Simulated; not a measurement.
# N on the O site in ZrO₂: how the atoms around it move

N on the O site in ZrO₂, a crystal with space group Pca2₁: neutral, in a supercell of 96 atoms whose total spin moment was set to 1 μB. The atoms were relaxed with PBEsol.

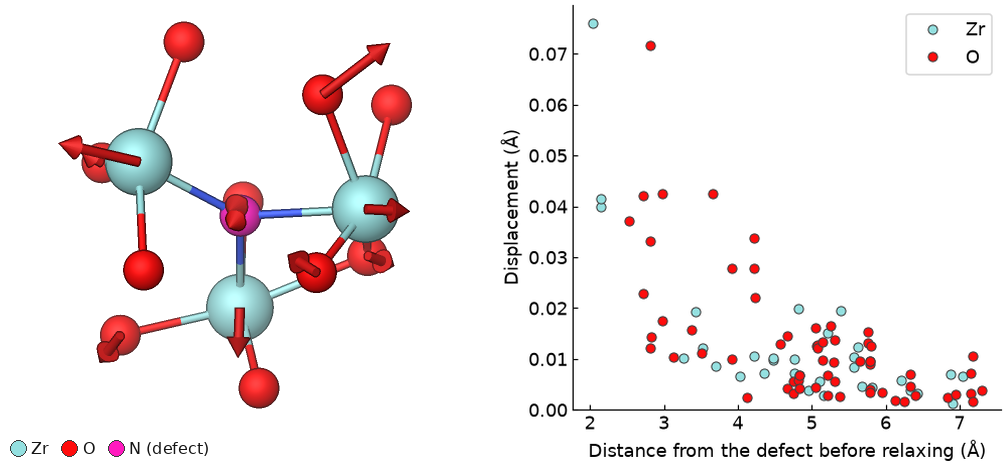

Left: the surroundings of the defect before relaxing, with arrows 20 times as long as the displacements. Right: how far each other atom moves.

The nearest neighbours of the N atom are three Zr. Their distance from it grows from 2.11 to 2.16 Å on average. The largest displacement of another atom is 0.08 Å; beyond 5.1 Å, half the shortest distance between a defect and its periodic image, no atom moves by more than 0.02 Å.

Run time: 4.1 min on 8 threads of Arm Neoverse V2, shared host (relaxation of atoms, PBEsol, spin-polarised, Zr32NO63, 96 atoms, k-mesh 1×1×1, cutoff 420 eV).
